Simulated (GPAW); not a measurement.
## The (100) face of bcc Ta (8-atom slab): surface electronic structure

Wanted: the bands by layer, the work function or ionisation potential, and valence spectra of the (100) face of bcc Ta (8-atom slab). Spin–orbit coupling is left out of the bands unless a step names it.

Program: GPAW 26.7.0. Level of theory: DFT, PBEsol, PAW datasets of GPAW, plane waves, scalar-relativistic. Results are calculated unless marked as measured.

### 1. Starting point

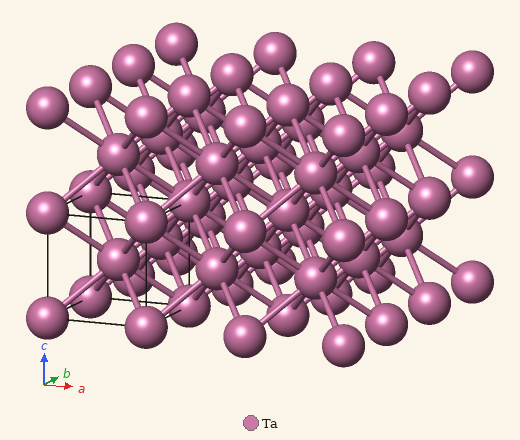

The cell as given, slightly off an axis (tantalum pink). 3×3×2 cells are drawn. This picture shows the conventional cell, with its axes. Some periodic images of atoms are drawn too.

Structure file:

```
Ta
1.0
    -1.65128    1.65128    1.65128
     1.65128   -1.65128    1.65128
     1.65128    1.65128   -1.65128
Ta
1
Cartesian
  0.0000 0.0000 0.0000
```

### 2. The crystal that the slab is cut from

The crystal itself, as given and without relaxation, is the reference for what the surface changes.

run.py

```python
import json
import numpy as np
from ase import Atoms
from ase.parallel import paropen
from gpaw import GPAW, PW, FermiDirac, Mixer, MixerDif, setup_paths

setup_paths.insert(0, '.')
atoms = Atoms(['Ta'],
              cell=[[-1.65128, 1.65128, 1.65128], [1.65128, -1.65128, 1.65128], [1.65128, 1.65128, -1.65128]],
              scaled_positions=[[0.0, 0.0, 0.0]],
              pbc=(True, True, True))
params = dict(mode=PW(420),
              xc='PBEsol',
              kpts={'size': (10, 10, 10), 'gamma': True},
              occupations=FermiDirac(0.05),
              nbands=-4,
              maxiter=200,
              txt='gs.txt')
atoms.calc = calc = GPAW(**params)
atoms.get_potential_energy()
ef = calc.get_fermi_level()
nk, ns = len(calc.get_ibz_k_points()), calc.get_number_of_spins()
out = dict(free=atoms.get_potential_energy(force_consistent=True), ef=ef, nel=calc.get_number_of_electrons(), cell=atoms.cell[:], frac=atoms.get_scaled_positions(wrap=False),
           eig=[[calc.get_eigenvalues(k, s) for k in range(nk)] for s in range(ns)], forces=atoms.get_forces(apply_constraint=False))
with paropen('out.json', 'w') as f:
    json.dump(out, f, default=lambda a: a.tolist())
```

The run is started by

```sh
$ gpaw-setup -f PBEsol Ta > setup.log
$ OMP_NUM_THREADS=1 mpirun -n 8 gpaw python run.py > run.log
```

Log:

```text
__  _  _
 | _ |_)|_||  |
 |__||  | ||/\| - 26.7.0

units:  Angstrom and eV
cores:  8
OpenMP: True

Versions:

Paths:

Git-hashes:

OMP_NUM_THREADS: 1

Environment variables:
  GPAW_CPUPY:          False
  GPAW_DEBUG:          False
  GPAW_MPI_BACKEND:    cgpaw
  GPAW_MPI_OPTIONS:    None
  GPAW_NO_C_EXTENSION: False
  GPAW_NO_GPU_MPI:     False
  GPAW_TRACE:          False
  GPAW_USE_GPUS:       False

Input parameters:
  mode=PW(ecut=420.0),
  kpts=MonkhorstPack(size=(10, 10, 10), gamma=True),
  maxiter=200,
  nbands=-4,
  occupations=Occupations(name='fermi-dirac', width=0.05, fixmagmom=False),
  xc=XC(name='PBEsol')

Diagonalizing LCAO Hamiltonian
Converting LCAO to pw mode

       Ta

Atoms  # Å, Bohr magnetons
|   | symbol |        x |        y |        z |    initial magnetic moments |
|---|--------|----------|----------|----------|-----------------------------|
| 0 |     Ta | 0.000000 | 0.000000 | 0.000000 | ( 0.0000,  0.0000,  0.0000) |

Unit cell  # Å
| periodic |         x |         y |         z |  lengths |     angles |
|----------|-----------|-----------|-----------|----------|------------|
|      yes | -1.651280 |  1.651280 |  1.651280 | 2.860101 | 109.471221 |
|      yes |  1.651280 | -1.651280 |  1.651280 | 2.860101 | 109.471221 |
|      yes |  1.651280 |  1.651280 | -1.651280 | 2.860101 | 109.471221 |

Number of symmetries: 48
Symmetry operations  # r_c * U_cc + t_c -> r_c
|    | kind |            matrix            |
|----|------|------------------------------|
|  0 |  σ   |  1, 1, 1,  0, 0,-1,  0,-1, 0 |
|  1 |  C4  |  1, 1, 1,  0, 0,-1, -1, 0, 0 |
|  2 |  C2  |  1, 1, 1,  0,-1, 0,  0, 0,-1 |
|  3 |  S6  |  1, 1, 1,  0,-1, 0, -1, 0, 0 |
|  4 |  S6  |  1, 1, 1, -1, 0, 0,  0, 0,-1 |
|  5 |  C4  |  1, 1, 1, -1, 0, 0,  0,-1, 0 |
|  6 |  E   |  1, 0, 0,  0, 1, 0,  0, 0, 1 |
|  7 |  σ   |  1, 0, 0,  0, 1, 0, -1,-1,-1 |
|  8 |  σ   |  1, 0, 0,  0, 0, 1,  0, 1, 0 |
|  9 |  C3  |  1, 0, 0,  0, 0, 1, -1,-1,-1 |
| 10 |  C3  |  1, 0, 0, -1,-1,-1,  0, 1, 0 |
| 11 |  σ   |  1, 0, 0, -1,-1,-1,  0, 0, 1 |
| 12 |  σ   |  0, 1, 0,  1, 0, 0,  0, 0, 1 |
| 13 |  C2  |  0, 1, 0,  1, 0, 0, -1,-1,-1 |
| 14 |  C3  |  0, 1, 0,  0, 0, 1,  1, 0, 0 |
| 15 |  S4  |  0, 1, 0,  0, 0, 1, -1,-1,-1 |
| 16 |  S4  |  0, 1, 0, -1,-1,-1,  1, 0, 0 |
| 17 |  C3  |  0, 1, 0, -1,-1,-1,  0, 0, 1 |
| 18 |  C3  |  0, 0, 1,  1, 0, 0,  0, 1, 0 |
| 19 |  S4  |  0, 0, 1,  1, 0, 0, -1,-1,-1 |
| 20 |  σ   |  0, 0, 1,  0, 1, 0,  1, 0, 0 |
| 21 |  C3  |  0, 0, 1,  0, 1, 0, -1,-1,-1 |
| 22 |  C2  |  0, 0, 1, -1,-1,-1,  1, 0, 0 |
| 23 |  S4  |  0, 0, 1, -1,-1,-1,  0, 1, 0 |
| 24 |  C4  |  0, 0,-1,  1, 1, 1,  0,-1, 0 |
| 25 |  σ   |  0, 0,-1,  1, 1, 1, -1, 0, 0 |
| 26 |  S6  |  0, 0,-1,  0,-1, 0,  1, 1, 1 |
| 27 |  C2  |  0, 0,-1,  0,-1, 0, -1, 0, 0 |
| 28 |  C4  |  0, 0,-1, -1, 0, 0,  1, 1, 1 |
| 29 |  S6  |  0, 0,-1, -1, 0, 0,  0,-1, 0 |
| 30 |  S6  |  0,-1, 0,  1, 1, 1,  0, 0,-1 |
| 31 |  C4  |  0,-1, 0,  1, 1, 1, -1, 0, 0 |
| 32 |  C4  |  0,-1, 0,  0, 0,-1,  1, 1, 1 |
| 33 |  S6  |  0,-1, 0,  0, 0,-1, -1, 0, 0 |
| 34 |  σ   |  0,-1, 0, -1, 0, 0,  1, 1, 1 |
| 35 |  C2  |  0,-1, 0, -1, 0, 0,  0, 0,-1 |
| 36 |  C2  | -1, 0, 0,  1, 1, 1,  0, 0,-1 |
| 37 |  S6  | -1, 0, 0,  1, 1, 1,  0,-1, 0 |
| 38 |  S6  | -1, 0, 0,  0, 0,-1,  1, 1, 1 |
| 39 |  C2  | -1, 0, 0,  0, 0,-1,  0,-1, 0 |
| 40 |  C2  | -1, 0, 0,  0,-1, 0,  1, 1, 1 |
| 41 |  i   | -1, 0, 0,  0,-1, 0,  0, 0,-1 |
| 42 |  S4  | -1,-1,-1,  1, 0, 0,  0, 1, 0 |
| 43 |  C3  | -1,-1,-1,  1, 0, 0,  0, 0, 1 |
| 44 |  C3  | -1,-1,-1,  0, 1, 0,  1, 0, 0 |
| 45 |  σ   | -1,-1,-1,  0, 1, 0,  0, 0, 1 |
| 46 |  S4  | -1,-1,-1,  0, 0, 1,  1, 0, 0 |
| 47 |  C2  | -1,-1,-1,  0, 0, 1,  0, 1, 0 |

BZ-sampling:
  Number of BZ points: 1000
  Number of IBZ points: 47

  Monkhorst-Pack size: [10, 10, 10]
  Monkhorst-Pack shift: [0.05, 0.05, 0.05]

K-points  # in reciprocal-cell coordinates
|     |                                coordinates |     weight |
|-----|--------------------------------------------|------------|
|   0 | (  0.00000000,   0.00000000,   0.00000000) | 0.00100000 |
|   1 | (  0.10000000,   0.00000000,   0.00000000) | 0.01200000 |
|   2 | (  0.10000000,   0.10000000,  -0.10000000) | 0.00600000 |
|   3 | (  0.20000000,   0.00000000,  -0.10000000) | 0.02400000 |
|   4 | (  0.20000000,   0.00000000,   0.00000000) | 0.01200000 |
|   5 | (  0.20000000,   0.10000000,  -0.10000000) | 0.02400000 |
|   6 | (  0.20000000,   0.20000000,  -0.20000000) | 0.00600000 |
|   7 | (  0.30000000,  -0.10000000,  -0.10000000) | 0.00800000 |
|   8 | (  0.30000000,   0.00000000,  -0.10000000) | 0.04800000 |
|   9 | (  0.30000000,   0.00000000,   0.00000000) | 0.01200000 |
| ... |                                            |            |
|  46 | (  0.50000000,   0.50000000,   0.50000000) | 0.00100000 |

Plane wave coefficients: 370
Cutoff: 420.0 eV

Spin-components: 1 (collinear spins)
Bands:           10
Projectors:      6
Spin-degeneracy: 2
Datatype:        complex128

  Storage: CPU
  Wave functions: 2_774_880 bytes (346_860 per core)
  Projectors: 4_439_808 bytes (554_976 per core)

Parallelization:
  kpt:    8
  domain: 1
  band:   1

Density:
  Valence electrons: 13.0
  Components: 1
  Grid points: [14 14 14]
  Charge: 0.0  # |e|

Potential:
  Grid points: [14 14 14]

species:
  Ta:
    name:    Tantalum
    Z:       73.0
    valence: 13
    core:    60
    charge:  0.0  # [|e|]
    compensation charges:
      type: gauss
      rc: 0.42  # [Å]
      lmax: 2
    cutoffs:
      filter: 2.36  # [Å]
      core: 3.45  # [Å]
    projectors
    | kind |    occ | energy [eV] | rcut [Å] |
    |------|--------|-------------|----------|
    |   5s |  2.000 |     -72.818 |    1.365 |
    |   6s |  2.000 |      -5.457 |    1.365 |
    |   5p |  6.000 |     -39.444 |    1.349 |
    |   6p |  0.000 |      -1.369 |    1.349 |
    |   5d |  3.000 |      -3.632 |    1.307 |
    |    d |        |      23.579 |    1.307 |

    Using partial waves for Ta as LCAO basis

Reference energy: -424046.140309  # eV

eigensolver:
  PPCG
  Converge bands: occupied
  niter=2

density mixing:
  MSR1-Mixer
  Pratt-step length: 0.05
  Maximum mixing coefficient: 0.75
  Old densities: 10
  SVD Regularization: 0.005
  Good broyden scale: 1.0
  Trust region scale: 1.0
  Backstep threshold: 4.0
  History deletion threshold: 6.0
  Fourier metric: weight=20.0, sigma=0.015

occupation numbers:
  Fermi-Dirac:
    width: 0.0500  # eV

poisson solver:
  ecut: 3360.0  # eV

xc functional:
  name: PBEsol with 2 nearest neighbor stencil

Initialization done in: 1.247 s

convergence criteria:
- Maximum [total energy] change in last 3 cyles: 0.0005 eV / valence electron
- Maximum integral of absolute [dens]ity change: 0.0001 electrons / valence electron
- Maximum integral of absolute [eigenst]ate change: 4e-08 eV^2 / valence electron
maximum number of iterations: 200

SCF iterations
|iter     |     time |      energy | eigst |  dens |
|---------|----------|-------------|-------|-------|
|iter:   1|       0s |  -10.749998 | -0.01 |       |
|iter:   2|       0s |  -10.723163 | -2.58 | -1.28 |
|iter:   3|       0s |  -10.577569 | -1.21 | -1.31 |
|iter:   4|       0s |  -10.581760 | -3.10 | -2.04 |
|iter:   5|       0s |  -10.583243c| -4.01 | -2.37 |
|iter:   6|       0s |  -10.583245c| -6.17 | -3.98 |
|iter:   7|       0s |  -10.583246c| -7.57c| -4.27c|

Converged in 7 steps
SCF loop duration: 0.680 s (0.097 s/step)
Energy contributions relative to reference atoms: (reference = -424046.140309)

Energy contributions:
  Kinetic:           6.993571
  Coulomb:          -7.601199
  Zero:             -0.272645
  External:          0.000000
  Xc:               -9.698426
  Entropy:          -0.009095
  Spinorbit:         0.000000
  ----------------------------
  Free energy:     -10.587794
  Extrapolated:    -10.583246

dipole moment: (-5.939584, -5.939584, -5.939584)  # |e|*Ang

Fermi level: 11.657
Eigenvalues  # (at kpt = [0.000, 0.000, 0.000])
| band index |      eig [eV] | occ [0-2] |
|------------|---------------|-----------|
|          0 |       -55.311 |     2.000 |
|          1 |       -21.452 |     2.000 |
|          2 |       -21.452 |     2.000 |
|          3 |       -21.452 |     2.000 |
|          4 |         3.777 |     2.000 |
|          5 |        12.354 |     0.000 |
|          6 |        12.354 |     0.000 |
|          7 |        12.354 |     0.000 |
|          8 |        15.595 |     0.000 |
|          9 |        15.595 |     0.000 |

No gap
No difference between direct/indirect transitions

Forces  # eV/Ang
|        x |       y |       z |
|----------|---------|---------|
| -0.00000 | 0.00000 | 0.00000 |  # Ta   0

Force computation time: 0.005  # s
```

It took 3.7 s on 8 MPI ranks of Arm Neoverse V1, shared host.

This step gave:

| Property | Result |
| --- | --- |
| free energy | -10.59 eV |
| Fermi energy | 11.66 eV |

[end of part 1 of 4]

[Logs are printed without paths, hosts, clocks, repeated set-up lines and the standing remarks that a program may print on its own settings, such as how far it seeks lower states.]

[Hosts, paths, dates, database ids (printed as entryN), source tags and the programs' standing remarks are cut or masked in the printed files.]

[Maps of the electrostatic potential energy from the unnamed code leave out the sawtooth potential of an applied field or a dipole correction, so their vacuum need not be flat; work functions include it.]
